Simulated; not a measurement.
**Geometry relaxation of Cu8CO (part 1 of 3)**

System: Cu8CO (slab, 10 atoms in the cell).
Method: DFT LDA, scalar-relativistic, plane waves, PAW, no spin polarisation.

The structure derives from an entry of the Crystallography Open Database. The input holds or restrains some coordinates. Forces given for the steps count only the free coordinates. Figures and captions count atoms from 1; the log counts them from 0 in places.

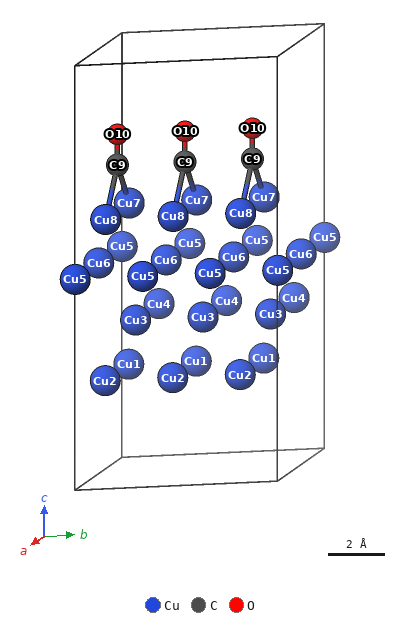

Figure 1. The input geometry (ball-and-stick view of the 1 × 3 repeat of the cell, with the vacuum cut short, seen slightly off an axis; atoms are numbered from 1 in the order of the input). An atom can appear more than once, as a periodic image.

Input file
```yaml
crystal:
  lattice:
    - [4.9761055594, 0.0, 0.0]
    - [-1.2440263899, 2.1547169132, 0.0]
    - [0.0, 0.0, 26.2444597634]
  atoms:
    - { symbol: Cu, position: [0.3333333333, 0.3333333333, 0.3238778804] }
    - { symbol: Cu, position: [0.8333333333, 0.3333333333, 0.3238778804] }
    - { symbol: Cu, position: [0.6666666667, 0.6666666667, 0.4012841828] }
    - { symbol: Cu, position: [0.1666666667, 0.6666666667, 0.4012841828] }
    - { symbol: Cu, position: [0.002906982, 0.0067680628, 0.4781855248] }
    - { symbol: Cu, position: [0.502906982, 0.0067680628, 0.4781855248] }
    - { symbol: Cu, position: [0.3369719542, 0.3425274541, 0.5546239928] }
    - { symbol: Cu, position: [0.8369719542, 0.3425274541, 0.5546239928] }
    - { symbol: C, position: [0.5869719542, 0.3425274541, 0.6209237001] }
    - { symbol: O, position: [0.5869719542, 0.3425274541, 0.6647424722] }
basis:
  ecutwfc: 420
kpoints:
  mp_grid: { grid: [7, 13, 1] }
hamiltonian:
  xc: lda
scf:
  occupations: { method: gaussian, width: 0.1 }
output:
  forces: true
  eigenvalues: true
  write_density: true
  write_potential: true
  elf: true
  volumetric_format: npy
relax:
  adjacent_minimum: "off"
  f_tol: 0.03
  max_steps: 70
  constraints: [{ sites: [0, 1, 2, 3] }]
efield:
  axis: 3
  dipole_correction: true
```

Machine: 2 threads of Intel Xeon @ 2.70GHz, 189 GiB of memory available, shared host.

Launched with:
```bash
dft run input.yaml --threads 2 --pin off --max-ram 5120MiB --backend cpu --events-out ev --progress --plain --runs-dir out
```

Log
```
Engine: dft, x86_64-unknown-linux-gnu
Pseudopotentials: kind: paw
Pseudopotential: Cu, paw, valence charge 19, recommended cutoff 420 eV (normal), Cu.paw
Pseudopotential: C, paw, valence charge 4, recommended cutoff 420 eV (normal), C.paw
Pseudopotential: O, paw, valence charge 6, recommended cutoff 420 eV (normal), O.paw
Functional definition: SPW92
  exchange = slater_x
  correlation = pw_c
Crystal: 10 atoms, lattice volume = 281.396 Å³
Basis set: ecut = 420 eV, 5409 PW (Γ)
Bands: 98, of which v1, the nominal top of the filled ones, is band 81 counted from 1 (80 counted from 0)
Symmetry: 1 space group operations
Space group: P1 (ITA 1), of the structure as read, at distance tolerance 6.6e-5 Å
k-points: 46 of 91 (time reversal used)
Non-local potential: Cu, projectors of the file, l = 0: 3, l = 1: 2, l = 2: 3, l = 3: 1
Non-local potential: C, projectors of the file, l = 0: 2, l = 1: 2, l = 2: 1
Non-local potential: O, projectors of the file, l = 0: 2, l = 1: 2, l = 2: 1
PAW form: soft (Blöchl's): semilocal exchange-correlation on the pseudo side does not see the compensation charge
PAW frozen core: Cu, regenerated for the run's functional, and the local potential with it (the file was generated under x = pbe(κ = 0.804, μ = 0.2195149727645171), c = pbe(β = 0.06672455060314922))
PAW frozen core: C, regenerated for the run's functional, and the local potential with it (the file was generated under x = pbe(κ = 0.804, μ = 0.2195149727645171), c = pbe(β = 0.06672455060314922))
PAW frozen core: O, regenerated for the run's functional, and the local potential with it (the file was generated under x = pbe(κ = 0.804, μ = 0.2195149727645171), c = pbe(β = 0.06672455060314922))
PAW one-centre angular grid: Cu, 590 points (default); XC on 64 Gauss nodes
PAW one-centre angular grid: C, 110 points (default); XC on 64 Gauss nodes
PAW one-centre angular grid: O, 110 points (default); XC on 64 Gauss nodes
Initial density: superposition of atomic densities (neutral atoms: chi_scale 0, normalization atom), corrected by the library's trained network
Initial wavefunctions: pseudopotential atomic-orbital guess
Functional: x = slater, c = lda
SCF iter   1: F=—  HF=-53239.899310 eV  |F-HF|=—  |Δ(HF+E_count)|=         —  Δρ=1.37e-2  dr2=4.64e-1  ethr=1.77e-3  p=-0.049 e·Å  D=-3.18e-2 V/Å  ΔV_dip=0.83 eV  dr2_dipole=1.73e-2  V_vac-E_F(+/−)=5.83/5.00 eV  ⟨swp⟩=8.4  Hψ=21069  notcnv=0  defer=212
efield: sawtooth ramp at fractional position 0.9443 (placed from the atoms, in the widest stretch of the axis that holds none; the zero of the levels goes with the place), width 0.1000; the density the first Hamiltonian is built on has a dipole p = -0.049 e·Å; the dipole correction subtracts the counter field D = -3.18e-2 V/Å, which shifts the + side's vacuum level by +0.83 eV against the − side's; the planar-averaged density in the ramp window peaks in size at 5.5e-5 e/Å³
preconditioner: auto → LDOS  [metal: Δε(μ)=0.022 eV  Ē_g=9.388 eV  σ=0.100 eV  W_gap=0.12  n_scr=54 (ndim 8)  ℏωp=21.9 eV  f_vac=0.595  D(μ)=2.81/eV (n_scr^D=10)  β→1.0]
SCF iter   2: F=—  HF=-53240.322548 eV  |F-HF|=—  |Δ(HF+E_count)|=   4.23e-1  Δρ=3.47e-2  dr2=1.86e0  ethr=2.87e-4  p=-0.022 e·Å  D=-1.39e-2 V/Å  ΔV_dip=0.37 eV  dr2_dipole=3.70e-4  V_vac-E_F(+/−)=5.92/5.56 eV  ⟨swp⟩=3.0  Hψ=10423  notcnv=0  defer=486  recentre
SCF iter   3: F=—  HF=-53239.835727 eV  |F-HF|=—  |Δ(HF+E_count)|=   4.87e-1  Δρ=5.30e-3  dr2=5.17e-2  ethr=2.87e-4  p=-0.038 e·Å  D=-2.47e-2 V/Å  ΔV_dip=0.65 eV  dr2_dipole=3.46e-3  V_vac-E_F(+/−)=5.83/5.18 eV  ⟨swp⟩=2.9  Hψ=8509  notcnv=0  defer=486
SCF iter   4: F=—  HF=-53239.825253 eV  |F-HF|=—  |Δ(HF+E_count)|=   1.05e-2  Δρ=8.84e-4  dr2=2.36e-3  ethr=3.19e-5  p=-0.037 e·Å  D=-2.35e-2 V/Å  ΔV_dip=0.62 eV  dr2_dipole=1.50e-4  V_vac-E_F(+/−)=5.81/5.19 eV  ⟨swp⟩=2.4  Hψ=8007  notcnv=0  defer=485
SCF iter   5: F=—  HF=-53239.825190 eV  |F-HF|=—  |Δ(HF+E_count)|=   6.26e-5  Δρ=5.87e-4  dr2=6.34e-4  ethr=1.46e-6  p=-0.035 e·Å  D=-2.27e-2 V/Å  ΔV_dip=0.60 eV  dr2_dipole=1.39e-6  V_vac-E_F(+/−)=5.80/5.20 eV  ⟨swp⟩=3.3  Hψ=8668  notcnv=0  defer=485
SCF iter   6: F=—  HF=-53239.825140 eV  |F-HF|=—  |Δ(HF+E_count)|=   4.97e-5  Δρ=1.72e-4  dr2=7.73e-5  ethr=3.92e-7  p=-0.035 e·Å  D=-2.27e-2 V/Å  ΔV_dip=0.60 eV  dr2_dipole=2.50e-6  V_vac-E_F(+/−)=5.80/5.20 eV  ⟨swp⟩=2.0  Hψ=5870  notcnv=0  defer=485
SCF iter   7: F=—  HF=-53239.825173 eV  |F-HF|=—  |Δ(HF+E_count)|=   3.23e-5  Δρ=1.10e-4  dr2=2.84e-5  ethr=1.39e-8  p=-0.035 e·Å  D=-2.26e-2 V/Å  ΔV_dip=0.59 eV  dr2_dipole=1.27e-7  V_vac-E_F(+/−)=5.80/5.21 eV  ⟨swp⟩=24.8  Hψ=54009  notcnv=0
SCF iter   8: F=-53239.825178 eV  HF=-53239.825178 eV  |F-HF|=6.45e-7  |Δ(HF+E_count)|=   4.74e-6  Δρ=2.40e-5  dr2=2.90e-6  ethr=1.39e-8  p=-0.035 e·Å  D=-2.26e-2 V/Å  ΔV_dip=0.59 eV  dr2_dipole=1.65e-7  V_vac-E_F(+/−)=5.80/5.21 eV  ⟨swp⟩=16.3  Hψ=47077  notcnv=0
SCF 1 converged in 8 iterations: F = -53239.825178 eV  dr2 = 2.90e-6
  greatest PAW one-centre occupation: 1.000 electrons in one spin orbital (limit 2), on the Cu atom at site 1 (counted from 0), in its partial waves of l = 0
relax step   1: F+E_penalty+E_count = -53239.82517821 eV  Δ(F+E_penalty+E_count) = +0.000e0 eV  max|allowed force component| = 9.781e-1 eV/Å  Δτ_max = 0.0000 Å  (8 SCF iters, dr2 threshold 2.25e-5 eV, accepted)
Initial density: handed on by an earlier stage of this run
Initial wavefunctions: those handed on with the density
iter 1 solved again at ethr=3.49e-5 eV; its pass at ethr=3.10e-3 eV (dr2=5.65e-2 eV) is discarded
SCF iter   1: F=—  HF=-53239.948599 eV  |F-HF|=—  |Δ(HF+E_count)|=         —  Δρ=7.39e-3  dr2=5.96e-2  ethr=3.49e-5  p=-0.035 e·Å  D=-2.25e-2 V/Å  ΔV_dip=0.59 eV  dr2_dipole=5.04e-4  V_vac-E_F(+/−)=5.80/5.21 eV  ⟨swp⟩=2.0  Hψ=16444  notcnv=0  defer=482
efield: sawtooth ramp at fractional position 0.9443 (handed on by an earlier solve), width 0.1000; the density the first Hamiltonian is built on has a dipole p = -0.035 e·Å; the dipole correction subtracts the counter field D = -2.25e-2 V/Å, which shifts the + side's vacuum level by +0.59 eV against the − side's; the planar-averaged density in the ramp window peaks in size at 4.0e-6 e/Å³
preconditioner: auto → LDOS  [metal: Δε(μ)=0.015 eV  Ē_g=9.558 eV  σ=0.100 eV  W_gap=0.08  n_scr=54 (ndim 8)  ℏωp=21.9 eV  f_vac=0.596  D(μ)=2.79/eV (n_scr^D=10)  β→1.0]
SCF iter   2: F=—  HF=-53239.945400 eV  |F-HF|=—  |Δ(HF+E_count)|=   3.20e-3  Δρ=4.86e-3  dr2=4.73e-2  ethr=3.49e-5  p=-0.035 e·Å  D=-2.27e-2 V/Å  ΔV_dip=0.59 eV  dr2_dipole=4.79e-7  V_vac-E_F(+/−)=5.82/5.22 eV  ⟨swp⟩=2.5  Hψ=7716  notcnv=0  defer=482
SCF iter   3: F=—  HF=-53239.941171 eV  |F-HF|=—  |Δ(HF+E_count)|=   4.23e-3  Δρ=4.07e-3  dr2=2.99e-2  ethr=2.92e-5  p=-0.036 e·Å  D=-2.33e-2 V/Å  ΔV_dip=0.61 eV  dr2_dipole=4.91e-4  V_vac-E_F(+/−)=5.82/5.21 eV  ⟨swp⟩=2.0  Hψ=8319  notcnv=0  defer=483
SCF iter   4: F=—  HF=-53239.935980 eV  |F-HF|=—  |Δ(HF+E_count)|=   5.19e-3  Δρ=1.01e-3  dr2=1.96e-3  ethr=1.84e-5  p=-0.037 e·Å  D=-2.37e-2 V/Å  ΔV_dip=0.62 eV  dr2_dipole=7.87e-5  V_vac-E_F(+/−)=5.84/5.22 eV  ⟨swp⟩=2.0  Hψ=6252  notcnv=0  defer=483
SCF iter   5: F=—  HF=-53239.935660 eV  |F-HF|=—  |Δ(HF+E_count)|=   3.20e-4  Δρ=4.09e-4  dr2=2.88e-4  ethr=1.21e-6  p=-0.037 e·Å  D=-2.39e-2 V/Å  ΔV_dip=0.63 eV  dr2_dipole=8.76e-6  V_vac-E_F(+/−)=5.85/5.22 eV  ⟨swp⟩=2.0  Hψ=6451  notcnv=0  defer=483
SCF iter   6: F=-53239.935590 eV  HF=-53239.935604 eV  |F-HF|=1.32e-5  |Δ(HF+E_count)|=   5.60e-5  Δρ=7.17e-5  dr2=1.59e-5  ethr=3.69e-8  p=-0.037 e·Å  D=-2.40e-2 V/Å  ΔV_dip=0.63 eV  dr2_dipole=2.75e-6  V_vac-E_F(+/−)=5.85/5.22 eV  ⟨swp⟩=20.8  Hψ=50747  notcnv=0
SCF 2 converged in 6 iterations: F = -53239.935590 eV  dr2 = 1.59e-5
[... from here on the iterations of each SCF are left out, up to the last one ...]
  Residual-converged pass: ⟨swp⟩=1.0  Hψ=4692  notcnv=0  max |occ|·‖R‖ = 7.0e-9 eV (tolerance 1.0e-8 eV)  dr2=1.59e-5  dr2_onsite=4.23e-6  max |Δocc| = 1.5e-11
relax step   2: F+E_penalty+E_count = -53239.93559037 eV  Δ(F+E_penalty+E_count) = -1.104e-1 eV  max|allowed force component| = 1.291e0 eV/Å  Δτ_max = 0.0718 Å  (6 SCF iters, dr2 threshold 5.98e-5 eV, accepted)
efield: sawtooth ramp at fractional position 0.9443 (handed on by an earlier solve), width 0.1000; the density the first Hamiltonian is built on has a dipole p = -0.037 e·Å; the dipole correction subtracts the counter field D = -2.39e-2 V/Å, which shifts the + side's vacuum level by +0.63 eV against the − side's; the planar-averaged density in the ramp window peaks in size at 1.3e-5 e/Å³
preconditioner: auto → LDOS  [metal: Δε(μ)=0.015 eV  Ē_g=9.667 eV  σ=0.100 eV  W_gap=0.08  n_scr=54 (ndim 8)  ℏωp=21.9 eV  f_vac=0.599  D(μ)=3.25/eV (n_scr^D=12)  β→1.0]
SCF 3 converged in 9 iterations: F = -53240.005370 eV  dr2 = 2.87e-6
relax step   3: F+E_penalty+E_count = -53240.00537003 eV  Δ(F+E_penalty+E_count) = -6.978e-2 eV  max|allowed force component| = 1.093e0 eV/Å  Δτ_max = 0.1949 Å  (9 SCF iters, dr2 threshold 1.00e-4 eV, accepted)
efield: sawtooth ramp at fractional position 0.9443 (handed on by an earlier solve), width 0.1000; the density the first Hamiltonian is built on has a dipole p = -0.058 e·Å; the dipole correction subtracts the counter field D = -3.70e-2 V/Å, which shifts the + side's vacuum level by +0.97 eV against the − side's; the planar-averaged density in the ramp window peaks in size at 7.9e-6 e/Å³
preconditioner: auto → LDOS  [metal: Δε(μ)=0.009 eV  Ē_g=9.678 eV  σ=0.100 eV  W_gap=0.05  n_scr=54 (ndim 8)  ℏωp=21.9 eV  f_vac=0.598  D(μ)=2.71/eV (n_scr^D=10)  β→1.0]
SCF 4 converged in 7 iterations: F = -53240.064096 eV  dr2 = 3.26e-6
relax step   4: F+E_penalty+E_count = -53240.06409611 eV  Δ(F+E_penalty+E_count) = -5.873e-2 eV  max|allowed force component| = 9.186e-1 eV/Å  Δτ_max = 0.2000 Å  (7 SCF iters, dr2 threshold 1.00e-4 eV, accepted)
efield: sawtooth ramp at fractional position 0.9443 (handed on by an earlier solve), width 0.1000; the density the first Hamiltonian is built on has a dipole p = -0.055 e·Å; the dipole correction subtracts the counter field D = -3.52e-2 V/Å, which shifts the + side's vacuum level by +0.92 eV against the − side's; the planar-averaged density in the ramp window peaks in size at 1.0e-5 e/Å³
preconditioner: auto → LDOS  [metal: Δε(μ)=0.021 eV  Ē_g=9.706 eV  σ=0.100 eV  W_gap=0.12  n_scr=54 (ndim 8)  ℏωp=21.9 eV  f_vac=0.599  D(μ)=2.72/eV (n_scr^D=10)  β→1.0]
SCF 5 converged in 6 iterations: F = -53240.103877 eV  dr2 = 7.97e-6
  Residual-converged pass: ⟨swp⟩=1.0  Hψ=4692  notcnv=0  max |occ|·‖R‖ = 7.1e-9 eV (tolerance 1.0e-8 eV)  dr2=7.97e-6  dr2_onsite=2.15e-6  max |Δocc| = 1.7e-11
relax step   5: F+E_penalty+E_count = -53240.10387652 eV  Δ(F+E_penalty+E_count) = -3.978e-2 eV  max|allowed force component| = 6.416e-1 eV/Å  Δτ_max = 0.2000 Å  (6 SCF iters, dr2 threshold 1.00e-4 eV, accepted)
efield: sawtooth ramp at fractional position 0.9443 (handed on by an earlier solve), width 0.1000; the density the first Hamiltonian is built on has a dipole p = -0.052 e·Å; the dipole correction subtracts the counter field D = -3.36e-2 V/Å, which shifts the + side's vacuum level by +0.88 eV against the − side's; the planar-averaged density in the ramp window peaks in size at 1.1e-5 e/Å³
preconditioner: auto → LDOS  [metal: Δε(μ)=0.028 eV  Ē_g=9.725 eV  σ=0.100 eV  W_gap=0.16  n_scr=54 (ndim 8)  ℏωp=21.9 eV  f_vac=0.600  D(μ)=2.81/eV (n_scr^D=10)  β→1.0]
SCF 6 converged in 6 iterations: F = -53240.147802 eV  dr2 = 1.19e-5
  Residual-converged pass: ⟨swp⟩=1.0  Hψ=4692  notcnv=0  max |occ|·‖R‖ = 7.0e-9 eV (tolerance 1.0e-8 eV)  dr2=1.19e-5  dr2_onsite=6.70e-6  max |Δocc| = 2.5e-11
relax step   6: F+E_penalty+E_count = -53240.14780160 eV  Δ(F+E_penalty+E_count) = -4.393e-2 eV  max|allowed force component| = 6.997e-1 eV/Å  Δτ_max = 0.1949 Å  (6 SCF iters, dr2 threshold 1.00e-4 eV, accepted)
efield: sawtooth ramp at fractional position 0.9443 (handed on by an earlier solve), width 0.1000; the density the first Hamiltonian is built on has a dipole p = -0.056 e·Å; the dipole correction subtracts the counter field D = -3.60e-2 V/Å, which shifts the + side's vacuum level by +0.95 eV against the − side's; the planar-averaged density in the ramp window peaks in size at 1.2e-5 e/Å³
preconditioner: auto → LDOS  [metal: Δε(μ)=0.020 eV  Ē_g=9.743 eV  σ=0.100 eV  W_gap=0.11  n_scr=54 (ndim 8)  ℏωp=21.9 eV  f_vac=0.601  D(μ)=3.05/eV (n_scr^D=10)  β→1.0]
SCF 7 converged in 6 iterations: F = -53240.156768 eV  dr2 = 1.06e-5
  Residual-converged pass: ⟨swp⟩=1.0  Hψ=4692  notcnv=0  max |occ|·‖R‖ = 7.0e-9 eV (tolerance 1.0e-8 eV)  dr2=1.06e-5  dr2_onsite=7.48e-6  max |Δocc| = 5.7e-11
relax step   7: F+E_penalty+E_count = -53240.15676796 eV  Δ(F+E_penalty+E_count) = -8.966e-3 eV  max|allowed force component| = 2.886e-1 eV/Å  Δτ_max = 0.1420 Å  (6 SCF iters, dr2 threshold 1.00e-4 eV, accepted)
efield: sawtooth ramp at fractional position 0.9443 (handed on by an earlier solve), width 0.1000; the density the first Hamiltonian is built on has a dipole p = -0.063 e·Å; the dipole correction subtracts the counter field D = -4.06e-2 V/Å, which shifts the + side's vacuum level by +1.07 eV against the − side's; the planar-averaged density in the ramp window peaks in size at 1.2e-5 e/Å³
preconditioner: auto → LDOS  [metal: Δε(μ)=0.036 eV  Ē_g=9.760 eV  σ=0.100 eV  W_gap=0.19  n_scr=54 (ndim 8)  ℏωp=21.9 eV  f_vac=0.600  D(μ)=2.84/eV (n_scr^D=10)  β→1.0]
SCF 8 converged in 6 iterations: F = -53240.167473 eV  dr2 = 9.36e-6
relax step   8: F+E_penalty+E_count = -53240.16747318 eV  Δ(F+E_penalty+E_count) = -1.071e-2 eV  max|allowed force component| = 5.733e-2 eV/Å  Δτ_max = 0.0739 Å  (6 SCF iters, dr2 threshold 1.42e-5 eV, accepted)
```

Timing: the LDA relaxation behind this (10 atoms in its input) took 13 min of wall time on 2 threads of Intel Xeon at 2.7 GHz. The machine was shared, so the time is rough. The program was a development build.
